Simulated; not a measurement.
# Run report: Ti3AlC2, band-structure calculation

- system: Ti3AlC2 (P6₃/mmc, 12 atoms in the cell)
- method: DFT r2SCAN, scalar-relativistic, plane waves, PAW, no spin polarisation

The structure derives from an entry of the Crystallography Open Database.

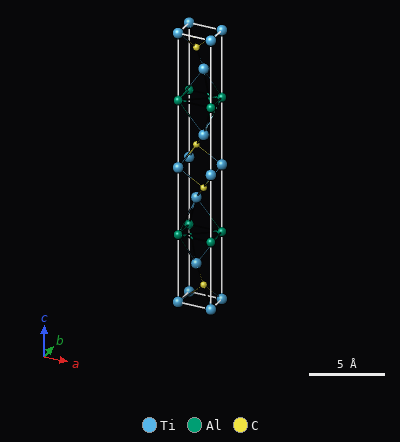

Fig. 1: The structure (ball-and-stick view of the cell of the calculation, seen slightly off an axis). An atom can appear more than once, as a periodic image.

## Input
```yaml
crystal:
  lattice:
    - [3.0693837006, 0.0, 0.0]
    - [-1.5346918503, 2.6581642587, 0.0]
    - [0.0, 0.0, 18.6324357801]
  atoms:
    - { symbol: Ti, position: [0.0, 0.0, 0.0] }
    - { symbol: Ti, position: [0.0, 0.0, 0.5] }
    - { symbol: Ti, position: [0.3333333333, 0.6666666667, 0.1270520572] }
    - { symbol: Ti, position: [0.6666666667, 0.3333333333, 0.6270520572] }
    - { symbol: Ti, position: [0.3333333333, 0.6666666667, 0.3729479428] }
    - { symbol: Ti, position: [0.6666666667, 0.3333333333, 0.8729479428] }
    - { symbol: Al, position: [0.0, 0.0, 0.25] }
    - { symbol: Al, position: [0.0, 0.0, 0.75] }
    - { symbol: C, position: [0.3333333333, 0.6666666667, 0.5694210016] }
    - { symbol: C, position: [0.6666666667, 0.3333333333, 0.0694210016] }
    - { symbol: C, position: [0.3333333333, 0.6666666667, 0.9305789984] }
    - { symbol: C, position: [0.6666666667, 0.3333333333, 0.4305789984] }
basis:
  ecutwfc: 500
kpoints:
  mp_grid: { grid: [15, 15, 2] }
  band_path:
    path:
      - [[0.0, 0.0, 0.0], [0.5, 0.0, 0.0], [0.33333333, 0.33333333, 0.0], [0.0, 0.0, 0.0], [0.0, 0.0, 0.5], [0.5, 0.0, 0.5], [0.33333333, 0.33333333, 0.5], [0.0, 0.0, 0.5]]
      - [[0.5, 0.0, 0.5], [0.5, 0.0, 0.0]]
      - [[0.33333333, 0.33333333, 0.5], [0.33333333, 0.33333333, 0.0]]
    npoints: 10
hamiltonian:
  xc: r2scan
scf:
  occupations: { method: gaussian, width: 0.1 }
  n_extra_bands: 30
output:
  forces: true
  stress: true
  eigenvalues: true
  populations: true
  dos: { projected: true, de: 0.02, nscf_kmesh: { grid: [23, 23, 3] } }
  bader: false
  write_density: true
  write_potential: true
  elf: true
  volumetric_format: npy
```

Command:
```bash
dft run input.yaml --threads 4 --pin off --max-ram 10240MiB --backend cpu --events-out ev --progress --plain --runs-dir out
```

## Output
```
scf.n_extra_bands = 30 over 47 filled bands (N_el = 94.0): the run solves 77 bands
Engine: dft, x86_64-unknown-linux-gnu
Pseudopotentials: kind: paw
Pseudopotential: Ti, paw, valence charge 12, recommended cutoff 500 eV (meta_gga), Ti.paw
Pseudopotential: Al, paw, valence charge 3, recommended cutoff 500 eV (meta_gga), Al.paw
Pseudopotential: C, paw, valence charge 4, recommended cutoff 500 eV (meta_gga), C.paw
Functional definition: r2SCAN
  parameter k0 = 0.174
  parameter k1 = 0.065
  parameter a1 = 4.9479
  exchange = r2scan_x(k0 = k0, k1 = k1, a1 = a1)
  correlation = r2scan_c
Crystal: 12 atoms, lattice volume = 152.021 Å³
Basis set: ecut = 500 eV, 3895 PW (Γ), exchange–correlation on 96×96×576 points (64 copies of the dense FFT grid, shifted against one another)
Bands: 77, of which v1, the nominal top of the filled ones, is band 47 counted from 1 (46 counted from 0)
Symmetry: 24 space group operations
Space group: P63/mmc (ITA 194), of the structure as read, at distance tolerance 5.3e-5 Å
k-points: 54 of 450
Non-local potential: Ti, projectors of the file, l = 0: 3, l = 1: 2, l = 2: 3, l = 3: 1
Non-local potential: Al, projectors of the file, l = 0: 2, l = 1: 2, l = 2: 1
Non-local potential: C, projectors of the file, l = 0: 2, l = 1: 2, l = 2: 1
PAW form: soft (Blöchl's): semilocal exchange-correlation on the pseudo side does not see the compensation charge
PAW frozen core: Ti, regenerated for the run's functional (the file was generated under x = pbe(κ = 0.804, μ = 0.2195149727645171), c = pbe(β = 0.06672455060314922))
PAW frozen core: Al, regenerated for the run's functional (the file was generated under x = pbe(κ = 0.804, μ = 0.2195149727645171), c = pbe(β = 0.06672455060314922))
PAW frozen core: C, regenerated for the run's functional (the file was generated under x = pbe(κ = 0.804, μ = 0.2195149727645171), c = pbe(β = 0.06672455060314922))
PAW one-centre angular grid: Ti, 590 points (default); XC on 160 Gauss nodes
PAW one-centre angular grid: Al, 302 points (default); XC on 160 Gauss nodes
PAW one-centre angular grid: C, 302 points (default); XC on 239 of its mesh's 2573 points in the sphere
Initial density: superposition of atomic densities (neutral atoms: chi_scale 0, normalization atom), corrected by the library's trained network
Initial wavefunctions: pseudopotential atomic-orbital guess
Functional: x = r2scan, c = r2scan; τ floored in thin density (d = 2e-4 eV/Å³)
SCF iter   1: F=—  HF=-17124.193978 eV  |F-HF|=—  |Δ(HF+E_count)|=         —  Δρ=1.64e-2  dr2=5.05e-1  dr2_τ=6.44e-1  ethr=1.77e-3  ⟨swp⟩=5.1  Hψ=16098  notcnv=0  defer=411
preconditioner: auto → Kerker (q_TF=auto, 2.518 Å⁻¹)  [metal: Δε(μ)=0.012 eV  Ē_g=8.323 eV  σ=0.100 eV  W_gap=0.07  n_scr=44 (ndim 8)  ℏωp=20.4 eV  f_vac=0.000  D(μ)=3.39/eV (n_scr^D=10)]
SCF iter   2: F=—  HF=-17124.406134 eV  |F-HF|=—  |Δ(HF+E_count)|=   2.12e-1  Δρ=4.45e-3  dr2=3.02e-2  dr2_τ=8.84e-3  ethr=5.38e-4  ⟨swp⟩=2.3  Hψ=6676  notcnv=0  defer=1288
SCF iter   3: F=—  HF=-17124.412267 eV  |F-HF|=—  |Δ(HF+E_count)|=   6.13e-3  Δρ=2.64e-3  dr2=1.19e-2  dr2_τ=5.10e-4  ethr=3.21e-5  ⟨swp⟩=1.1  Hψ=2873  notcnv=0  defer=1288
SCF iter   4: F=—  HF=-17124.415360 eV  |F-HF|=—  |Δ(HF+E_count)|=   3.09e-3  Δρ=5.41e-4  dr2=1.83e-3  dr2_τ=3.67e-5  ethr=1.27e-5  ⟨swp⟩=2.8  Hψ=4874  notcnv=0  defer=1288
SCF iter   5: F=—  HF=-17124.415322 eV  |F-HF|=—  |Δ(HF+E_count)|=   3.77e-5  Δρ=3.74e-4  dr2=3.20e-4  dr2_τ=1.87e-5  ethr=1.94e-6  ⟨swp⟩=2.0  Hψ=3654  notcnv=0  defer=1288
SCF iter   6: F=—  HF=-17124.415286 eV  |F-HF|=—  |Δ(HF+E_count)|=   3.61e-5  Δρ=1.34e-4  dr2=6.27e-5  dr2_τ=1.44e-6  ethr=3.41e-7  ⟨swp⟩=2.0  Hψ=3935  notcnv=0  defer=1288
SCF iter   7: F=—  HF=-17124.415278 eV  |F-HF|=—  |Δ(HF+E_count)|=   8.27e-6  Δρ=3.65e-5  dr2=5.13e-6  dr2_τ=2.72e-7  ethr=6.67e-8  ⟨swp⟩=1.7  Hψ=4015  notcnv=0  defer=1288
SCF iter   8: F=-17124.415278 eV  HF=-17124.415278 eV  |F-HF|=2.73e-8  |Δ(HF+E_count)|=   1.69e-7  Δρ=7.87e-6  dr2=6.71e-8  dr2_τ=3.73e-9  ethr=1.06e-10  ⟨swp⟩=12.8  Hψ=28792  notcnv=0
SCF 1 converged in 8 iterations: F = -17124.415278 eV  dr2 = 6.71e-8
  greatest PAW one-centre occupation: 1.001 electrons in one spin orbital (limit 2), on the Ti atom at site 1 (counted from 0), in its partial waves of l = 1
```

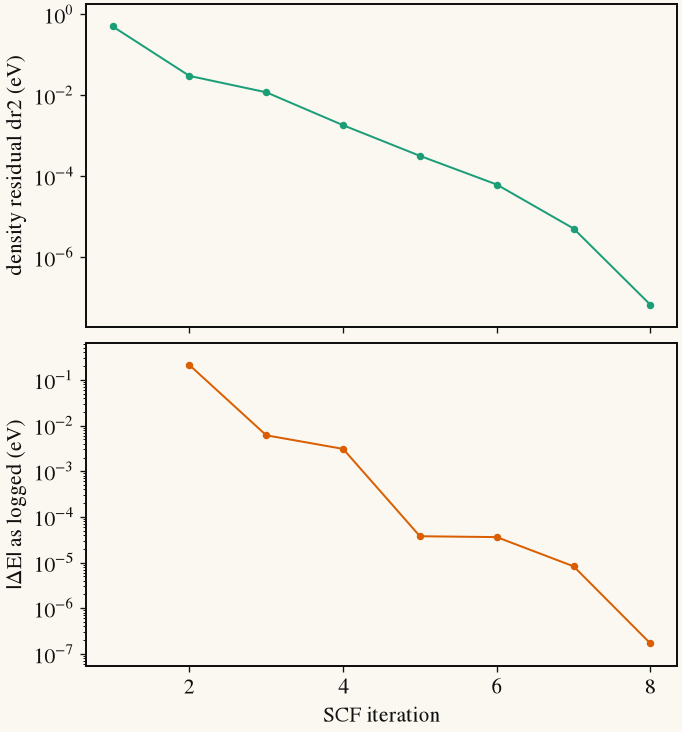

Fig. 2: Convergence of the self-consistent field: density residual dr2 and size of the energy change against the SCF iteration. The residual falls at every step.

```
NSCF: frozen V_eff on 93 k-points
NSCF: frozen V_eff on 112 k-points
SCF converged after 8 iterations
Free energy (F): -17124.415278 eV
Harris-Foulkes:  -17124.415278 eV  (|F-HF|=2.73e-8)
Internal energy: -17124.396067 eV  (E = F + TS)
E sigma→0 (E₀):  -17124.405672 eV
Entropy (-TS):   -0.019211 eV (-1.601 meV/atom)
Fermi energy:    12.439671 eV
--- Per-component energies (eV) ---
  E_band       = -970.205129
  E_kinetic    = 2045.402152
  E_local      = -8779.563860  (includes V_loc(G=0)·N_el)
  E_nonlocal   = 157.781823
  E_hartree    = 3886.790406
  E_xc         = -829.332470
  E_vxc        = -1132.271393  (∫ρ·V_xc dr)
  E_paw        = -7684.723344  (= ΣΔE_a)
  E_vpaw       = -1105.918924  (= ΣTr[D̂ρ^β])
  E_aug_tail   = 0.000554  (compensation charges beyond the density's cutoff)
  E_vtau       = 70.778687  (kinetic-family band-sum trace: ∫τ·v_τ [+ j·A + Jᵃ·Aᵃ] dr)
  E_ewald      = -5919.011274
  E_core_change = -1.740054  (= ΣΔE_core)
  E_smearing   = -0.019211  (= −TS)
  E_closure    = 0.000000  (closes the sum)
  Σ components = -17124.415278   (vs F -17124.415278, Δ=0.00e0)
--- Forces (eV/Å), atoms counted from 1 ---
  atom   1  Ti    -0.00000000     0.00000000     0.00000000
  atom   2  Ti    -0.00000000    -0.00000000     0.00000000
  atom   3  Ti     0.00000000    -0.00000000     0.00409374
  atom   4  Ti     0.00000000     0.00000000     0.00409374
  atom   5  Ti     0.00000000    -0.00000000    -0.00409374
  atom   6  Ti     0.00000000     0.00000000    -0.00409374
  atom   7  Al     0.00000000     0.00000000     0.00000000
  atom   8  Al     0.00000000    -0.00000000     0.00000000
  atom   9  C     -0.00000000    -0.00000000    -0.00018086
  atom  10  C     -0.00000000     0.00000000    -0.00018086
  atom  11  C     -0.00000000    -0.00000000     0.00018086
  atom  12  C     -0.00000000     0.00000000     0.00018086
  max |Σ_I F_I| component: 3.93e-17 eV/Å
--- Stress (GPa, compression-positive) ---
       -0.013107       0.000000       0.000000
        0.000000      -0.013107       0.000000
        0.000000       0.000000       0.002678
  P = ⅓ Tr σ = -0.0078 GPa (-0.078 kbar)
--- Band table (eV; the first three rows and the last of 54) ---
  k-point 0: bands = ["-46.6325", "-46.6325", "-46.5358", "-46.5358", "-46.5190", "-46.5190", "-22.0991", "-22.0981", "-21.8360", "-21.8335", "-21.6470", "-21.6470", "-21.6470", "-21.6470", "-21.6224", "-21.6209", "-21.5545", "-21.5545", "-21.5544", "-21.5544", "-21.5467", "-21.5467", "-21.5467", "-21.5467", "-0.2671", "-0.2413", "1.1743", "1.2525", "4.1842", "4.4243", "6.5026", "7.0975", "8.6444", "9.4990", "9.4990", "9.5004", "9.5004", "9.6937", "10.4023", "10.7701", "10.7701", "10.7744", "10.7744", "11.2152", "13.1384", "13.2724", "13.2724", "13.2756", "13.2815", "13.2815", "14.1938", "14.1938", "14.2143", "14.2143", "14.4210", "14.4210", "14.4659", "14.4659", "15.3691", "15.3691", "15.4052", "15.4052", "16.0891", "16.2359", "16.6928", "16.7398", "17.6835", "17.6835", "17.7451", "17.7451", "18.0185", "18.2885", "19.8878", "19.8878", "19.9720", "19.9720", "21.5103"]
  k-point 1: bands = ["-46.6325", "-46.6325", "-46.5358", "-46.5358", "-46.5190", "-46.5190", "-22.0986", "-22.0986", "-21.8348", "-21.8348", "-21.6470", "-21.6470", "-21.6470", "-21.6470", "-21.6216", "-21.6216", "-21.5545", "-21.5545", "-21.5545", "-21.5545", "-21.5467", "-21.5467", "-21.5467", "-21.5467", "-0.2544", "-0.2544", "1.2131", "1.2131", "4.2977", "4.2977", "6.7731", "6.7731", "9.1082", "9.1082", "9.4997", "9.4997", "9.4997", "9.4997", "10.7723", "10.7723", "10.7723", "10.7723", "10.8981", "10.8981", "13.2124", "13.2124", "13.2769", "13.2769", "13.2769", "13.2769", "14.2036", "14.2036", "14.2036", "14.2036", "14.4436", "14.4436", "14.4436", "14.4436", "15.3874", "15.3874", "15.3874", "15.3874", "16.1558", "16.1558", "16.7196", "16.7196", "17.7139", "17.7139", "17.7139", "17.7139", "18.1571", "18.1571", "19.9301", "19.9301", "19.9301", "19.9301", "21.7110"]
  k-point 2: bands = ["-46.6299", "-46.6299", "-46.5338", "-46.5337", "-46.5175", "-46.5175", "-22.0929", "-22.0919", "-21.8380", "-21.8357", "-21.6599", "-21.6599", "-21.6521", "-21.6521", "-21.6276", "-21.6262", "-21.5666", "-21.5665", "-21.5612", "-21.5611", "-21.5581", "-21.5581", "-21.5489", "-21.5489", "-0.1886", "-0.1640", "1.2147", "1.2865", "4.2760", "4.4949", "6.6070", "7.1819", "8.5562", "9.3114", "9.5279", "9.5294", "9.5664", "9.8356", "10.1848", "10.5771", "10.7503", "10.7543", "10.8306", "11.2157", "13.1002", "13.1463", "13.1649", "13.3148", "13.3323", "13.3435", "13.9487", "14.0416", "14.1220", "14.1510", "14.4675", "14.5037", "14.5412", "14.5475", "15.3243", "15.3648", "15.3858", "15.4228", "16.3147", "16.5218", "16.6647", "16.7370", "17.6040", "17.7270", "17.7399", "17.7888", "18.1851", "18.4930", "19.7338", "19.8238", "19.8581", "19.9491", "21.8179"]
  k-point 53: bands = ["-46.5618", "-46.5618", "-46.4813", "-46.4813", "-46.4812", "-46.4812", "-21.9728", "-21.9728", "-21.9727", "-21.9727", "-21.9429", "-21.9429", "-21.8148", "-21.8148", "-21.8147", "-21.8147", "-21.7937", "-21.7937", "-21.6987", "-21.6987", "-21.6978", "-21.6978", "-21.6559", "-21.6559", "2.0464", "2.0464", "2.0465", "2.0465", "7.7877", "7.7877", "8.4721", "8.4721", "8.5350", "8.5350", "8.9227", "8.9227", "9.4622", "9.4622", "9.6324", "9.6324", "10.0756", "10.0756", "10.9060", "10.9060", "11.1155", "11.1155", "11.5329", "11.5329", "12.8287", "12.8287", "14.4916", "14.4916", "14.5037", "14.5037", "14.9744", "14.9744", "15.1799", "15.1799", "15.3906", "15.3906", "15.8375", "15.8375", "16.0943", "16.0943", "16.1441", "16.1441", "17.6214", "17.6214", "17.7039", "17.7039", "17.7153", "17.7153", "18.3648", "18.3648", "18.4743", "18.4743", "19.3126"]
--- Löwdin populations: 12 sites ---
  site symbol       q [e]
     0     Ti     11.1432
     1     Ti     11.1432
     2     Ti     11.2148
     3     Ti     11.2148
     4     Ti     11.2148
     5     Ti     11.2148
     6     Al      3.4794
     7     Al      3.4794
     8      C      4.8594
     9      C      4.8594
    10      C      4.8594
    11      C      4.8594
  spilling = 0.004875 (of n_electrons = 94.000000)
```

## File populations.tsv
```
# site	symbol	l	j	q
# orbitals = lowdin
# n_electrons = 94.000000
# spilling = 0.004875
0	Ti	0_3S	-	1.878897
0	Ti	0_4S	-	0.500146
0	Ti	1_3P	-	5.987174
0	Ti	2_3D	-	2.777027
1	Ti	0_3S	-	1.878897
1	Ti	0_4S	-	0.500146
1	Ti	1_3P	-	5.987174
1	Ti	2_3D	-	2.777027
2	Ti	0_3S	-	1.876076
2	Ti	0_4S	-	0.531542
2	Ti	1_3P	-	5.981253
2	Ti	2_3D	-	2.825889
3	Ti	0_3S	-	1.876076
3	Ti	0_4S	-	0.531542
3	Ti	1_3P	-	5.981253
3	Ti	2_3D	-	2.825889
4	Ti	0_3S	-	1.876076
4	Ti	0_4S	-	0.531542
4	Ti	1_3P	-	5.981253
4	Ti	2_3D	-	2.825889
5	Ti	0_3S	-	1.876076
5	Ti	0_4S	-	0.531542
5	Ti	1_3P	-	5.981253
5	Ti	2_3D	-	2.825889
6	Al	0_3S	-	1.047693
6	Al	1_3P	-	2.431706
7	Al	0_3S	-	1.047693
7	Al	1_3P	-	2.431706
8	C	0_2S	-	1.377813
8	C	1_2P	-	3.481538
9	C	0_2S	-	1.377813
9	C	1_2P	-	3.481538
10	C	0_2S	-	1.377813
10	C	1_2P	-	3.481538
11	C	0_2S	-	1.377813
11	C	1_2P	-	3.481538
```

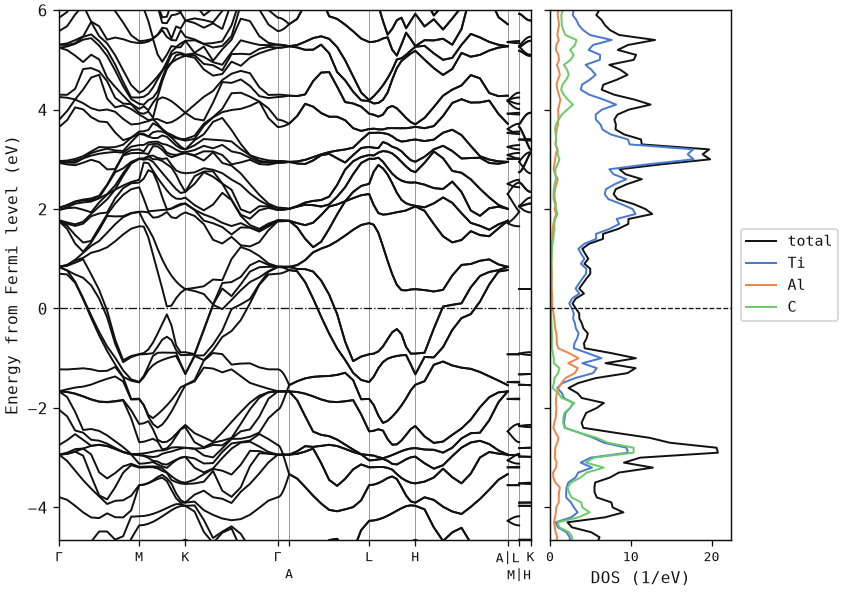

Fig. 3: Band structure along Γ–M–K–Γ–A–L–H–A|L–M|H–K and density of states (projected on Löwdin-orthogonalised atomic shells), with energies from the Fermi level. Bands cross the Fermi level: a metal at this level of theory.

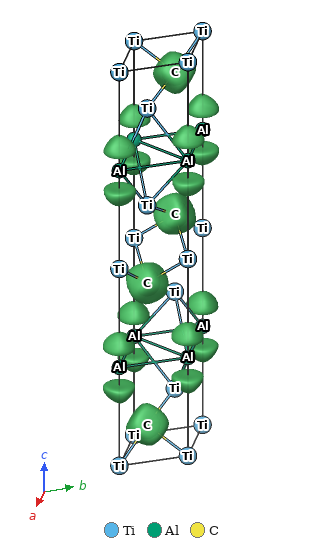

Fig. 4: Isosurface of the electron localisation function at 0.75 (green), seen at an oblique angle. Core shells and regions of very low density are left out. Sticks mark near contacts. The outline is the cell set on symmetry axes. Values along the shortest contacts: Ti–C (2.07 Å): the ELF is about 0.30 at the midpoint (a polar contact without a shared pair, in a metal). Ti–Al (2.90 Å): the ELF is about 0.50 at the midpoint (no shared electron pair). Core electrons are frozen (PAW), so the fields are smoothed inside the atomic spheres.

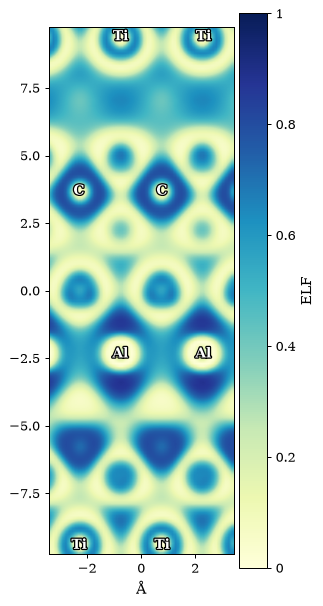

Fig. 5: Electron localisation function on the (011) plane of the conventional cell. The section cuts through Ti, Al and C sites. Al–Al (3.07 Å): the ELF is about 0.55 at the midpoint; no shared electron pair. The strong features right at Ti lie inside the PAW spheres (semicore, d or f shells) and say nothing about bonding.

## Key numbers

```tsv
quantity	value
outcome	converged
space group (tolerance 0.01 Å)	P6₃/mmc (194)
electrons treated	94
free energy	−17124.4153 eV
Fermi energy	12.440 eV
gap on the k-point mesh	none (metallic)
pressure	−0.01 GPa
largest force (length of the vector)	0.004 eV/Å
hardware	4 threads of Intel Xeon @ 2.50GHz (Skylake/Cascade Lake), 189 GiB of memory available, shared host
wall time	73 s (CPU time 4.7 min)
peak memory	1.6 GiB
```
